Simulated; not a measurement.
# Single-point calculation of Ca

- system: Ca (1 atom in the cell)
- method: DFT, PBE, plane waves, PAW, no spin polarisation

The structure derives from an entry of the Crystallography Open Database. The geometry comes from this level: r2SCAN (a point of a series of volumes). Figures and captions count atoms from 1; the log counts them from 0 in places.

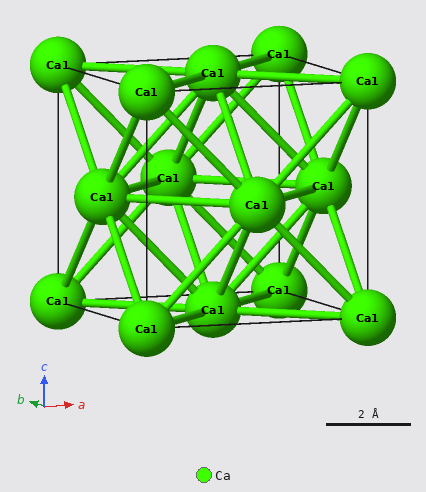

The structure (ball-and-stick view of the cell 4 times as large as that of the calculation, set on its symmetry axes, seen slightly off an axis; atoms are numbered from 1 in the order of the input). Near neighbours in the crystal (not all of them lie inside the picture): Ca has 12 Ca at 4.04 Å.

Input file
```yaml
crystal:
  lattice:
    - [0.0, 2.8549852903, 2.8549852903]
    - [2.8549852903, 0.0, 2.8549852903]
    - [2.8549852903, 2.8549852903, 0.0]
  atoms:
    - { symbol: Ca, position: [0.0, 0.0, 0.0] }
kpoints:
  mp_grid: { grid: [4, 4, 4] }
hamiltonian:
  xc: pbe
scf:
  occupations: { method: fermi_dirac, width: 0.02 }
  n_extra_bands: 4
output:
  forces: true
  stress: true
  eigenvalues: true
basis:
  ecutwfc: 260
```

Machine: 2 threads of AMD EPYC (Zen 3), 128 GiB of memory available, shared host.

Run as:
```bash
dft run input.yaml --threads 2 --pin off --max-ram 3686MiB --backend cpu --events-out ev --progress --plain --runs-dir out
```

The program's output
```
Warning: basis.ecutwfc = 260 eV is below the records' recommended 420 eV, and the density's cutoff is lower with it unless basis.ecutrho_ratio is high enough to keep the records' density cutoff: compare with a run at a higher cutoff
scf.n_extra_bands = 4 over 5 filled bands (N_el = 10.0): the run solves 9 bands
Engine: dft, x86_64-unknown-linux-gnu
Pseudopotentials: kind: paw
Pseudopotential: Ca, paw, valence charge 10, recommended cutoff 420 eV (normal), Ca.paw
Functional definition: PBE
  parameter kappa = 0.804
  parameter beta = 0.06672455060314922
  exchange = pbe_x(kappa = kappa, mu = beta*pi^2/3)
  correlation = pbe_c(beta = beta)
Crystal: 1 atoms, lattice volume = 46.542 Å³
Basis set: ecut = 260 eV, 459 PW (Γ), exchange–correlation on 48×48×48 points (8 copies of the dense FFT grid, shifted against one another)
Bands: 9, of which v1, the nominal top of the filled ones, is band 5 counted from 1 (4 counted from 0)
Symmetry: 48 space group operations
Space group: Fm-3m (ITA 225), of the structure as read, at distance tolerance 3.6e-5 Å
k-points: 8 of 64
Non-local potential: Ca, projectors of the file, l = 0: 3, l = 1: 2, l = 2: 2
PAW form: soft (Blöchl's): semilocal exchange-correlation on the pseudo side does not see the compensation charge
PAW one-centre angular grid: Ca, 110 points (default); XC on 64 Gauss nodes
Initial density: superposition of atomic densities (neutral atoms: chi_scale 0, normalization atom), corrected by the library's trained network
Initial wavefunctions: pseudopotential atomic-orbital guess
Functional: x = pbe(κ = 0.804, μ = 0.2195149727645171), c = pbe(β = 0.06672455060314922)
SCF iter   1: F=—  HF=-1816.803274 eV  |F-HF|=—  |Δ(HF+E_count)|=         —  Δρ=4.49e-3  dr2=6.21e-3  ethr=1.77e-3  ⟨swp⟩=5.8  Hψ=544  notcnv=0
preconditioner: auto → none  [insulator: Δε(μ)=0.500 eV  Ē_g=3.525 eV  σ=0.020 eV  W_gap=0.67  n_scr=8 (ndim 8)  ℏωp=7.7 eV  f_vac=0.000  D(μ)=2.09/eV (n_scr^D=14)  ε∞_Penn≈5.8]
SCF iter   2: F=—  HF=-1816.801332 eV  |F-HF|=—  |Δ(HF+E_count)|=   1.94e-3  Δρ=1.67e-3  dr2=4.62e-4  ethr=6.21e-5  ⟨swp⟩=3.0  Hψ=207  notcnv=0
SCF iter   3: F=—  HF=-1816.801450 eV  |F-HF|=—  |Δ(HF+E_count)|=   1.18e-4  Δρ=5.79e-4  dr2=5.54e-5  ethr=4.62e-6  ⟨swp⟩=1.0  Hψ=72  notcnv=0
SCF iter   4: F=—  HF=-1816.801476 eV  |F-HF|=—  |Δ(HF+E_count)|=   2.54e-5  Δρ=1.84e-5  dr2=1.04e-7  ethr=5.54e-7  ⟨swp⟩=1.1  Hψ=74  notcnv=0
iter 5 did not close the SCF: its close was put off for the readings that it lacked (scf_convergence_deferred on its scf_iter line)
SCF iter   5: F=-1816.801476 eV  HF=-1816.801476 eV  |F-HF|=1.26e-9  |Δ(HF+E_count)|=   2.70e-9  Δρ=2.88e-6  dr2=2.05e-9  ethr=1.04e-9  ⟨swp⟩=2.0  Hψ=113  notcnv=0
SCF iter   6: F=-1816.801476 eV  HF=-1816.801476 eV  |F-HF|=2.68e-11  |Δ(HF+E_count)|=   1.77e-9  Δρ=3.32e-7  dr2=4.72e-11  ethr=2.05e-11  ⟨swp⟩=1.8  Hψ=217  notcnv=0
SCF 1 converged in 6 iterations: F = -1816.801476 eV  dr2 = 4.72e-11
  greatest PAW one-centre occupation: 0.995 electrons in one spin orbital (limit 2), on the Ca atom at site 0 (counted from 0), in its partial waves of l = 0
SCF converged after 6 iterations
Free energy (F): -1816.801476 eV
Harris-Foulkes:  -1816.801476 eV  (|F-HF|=2.68e-11)
Internal energy: -1816.799075 eV  (E = F + TS)
E sigma→0 (E₀):  -1816.800275 eV
Entropy (-TS):   -0.002400 eV (-2.400 meV/atom)
Fermi energy:    4.537469 eV
--- Per-component energies (eV) ---
  E_band       = -184.349158
  E_kinetic    = 274.577433
  E_local      = -876.658088  (includes V_loc(G=0)·N_el)
  E_nonlocal   = 62.958773
  E_hartree    = 293.942746
  E_xc         = -135.522070
  E_vxc        = -168.889036  (∫ρ·V_xc dr)
  E_paw        = -857.982872  (= ΣΔE_a)
  E_vpaw       = -64.223876  (= ΣTr[D̂ρ^β])
  E_aug_tail   = -0.000036  (compensation charges beyond the density's cutoff)
  E_ewald      = -578.114961
  E_smearing   = -0.002400  (= −TS)
  E_closure    = -0.000000  (closes the sum)
  Σ components = -1816.801476   (vs F -1816.801476, Δ=0.00e0)
--- Forces (eV/Å), atoms counted from 1 ---
  atom   1  Ca     0.00000000     0.00000000     0.00000000
  max |Σ_I F_I| component: 2.36e-32 eV/Å
--- Stress (GPa, compression-positive) ---
       -1.496533       0.000000      -0.000000
        0.000000      -1.496533       0.000000
       -0.000000       0.000000      -1.496533
  P = ⅓ Tr σ = -1.4965 GPa (-14.965 kbar)
--- Band table (eV; the first three rows and the last of 8) ---
  k-point 0: bands = ["-38.0831", "-18.9804", "-18.9804", "-18.9804", "0.4398", "6.5072", "6.5072", "6.5072", "7.4700"]
  k-point 1: bands = ["-38.0785", "-19.0271", "-18.9860", "-18.9860", "1.3843", "5.6703", "6.6383", "6.6383", "7.4822"]
  k-point 2: bands = ["-38.0730", "-19.0749", "-18.9887", "-18.9887", "3.3416", "4.0679", "6.4428", "6.4428", "8.0942"]
  k-point 7: bands = ["-38.0719", "-19.0426", "-19.0426", "-19.0139", "4.5514", "4.9534", "4.9534", "6.6292", "8.2483"]
```

Key numbers

```json
{"quantity": "outcome", "value": "converged"}
{"quantity": "space group (tolerance 0.01 Å)", "value": "Fm-3m (225)"}
{"quantity": "electrons treated", "value": "10"}
{"quantity": "free energy", "value": "−1816.8015 eV"}
{"quantity": "Fermi energy", "value": "4.537 eV"}
{"quantity": "band gap", "value": "none (metallic)"}
{"quantity": "pressure", "value": "−1.50 GPa"}
{"quantity": "largest force (length of the vector)", "value": "under 0.001 eV/Å"}
{"quantity": "peak memory", "value": "0.29 GiB"}
```

Notes

The program warns: the cutoff is below the recommended one.

Time and hardware: the PBE single point behind this took 0.35 s on 2 threads of AMD EPYC 7R43 (Zen 3). The machine was shared, so the time is rough. The program was a development build.
